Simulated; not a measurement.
# Zn on the Se site in ZnSe: how the atoms around it move

Zn on the Se site in ZnSe, a crystal with space group F4̄3m: charge state −1, in a supercell of 54 atoms whose total spin moment was set to 1 μB. The atoms were relaxed with r²SCAN.

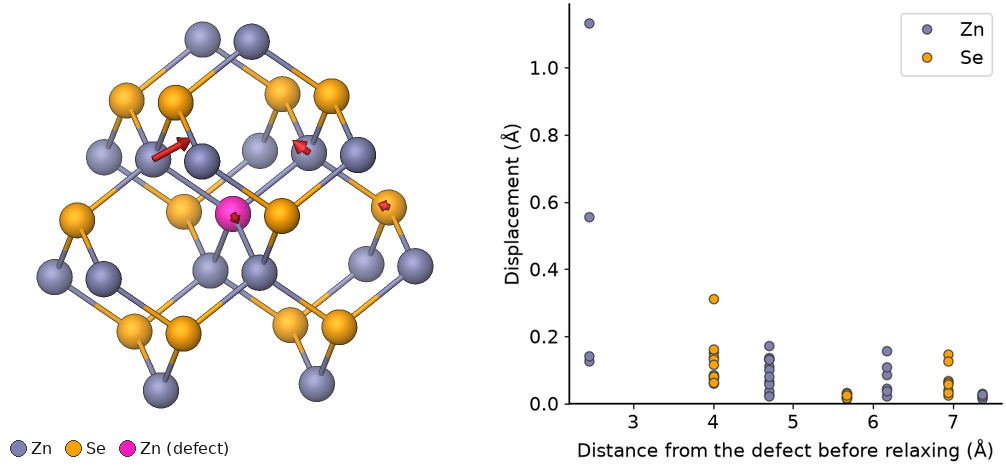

Left: the surroundings of the defect before relaxing, with arrows that show the displacements. Right: how far each other atom moves.

The nearest neighbours of the Zn atom are four Zn. Their distance from it shrinks from 2.45 to 2.40 Å on average. They don't all do so alike: afterwards they lie between 2.32 and 2.47 Å away. Most of their motion is sideways: the closest two of them approach each other from 4.01 to 2.55 Å. Zn itself leaves the site's centre by 0.30 Å. The largest displacement of another atom is 1.13 Å; beyond 6.0 Å, half the shortest distance between a defect and its periodic image, no atom moves by more than 0.16 Å.

Run time: 34 s on 1 × NVIDIA H100 80GB HBM3 with 5 threads of AMD EPYC 7R13 (Zen 3), shared host (relaxation of atoms, r2SCAN, spin-polarised, Zn14Se13, 54 atoms, charge -1, k-mesh 1×1×1, cutoff 500 eV).
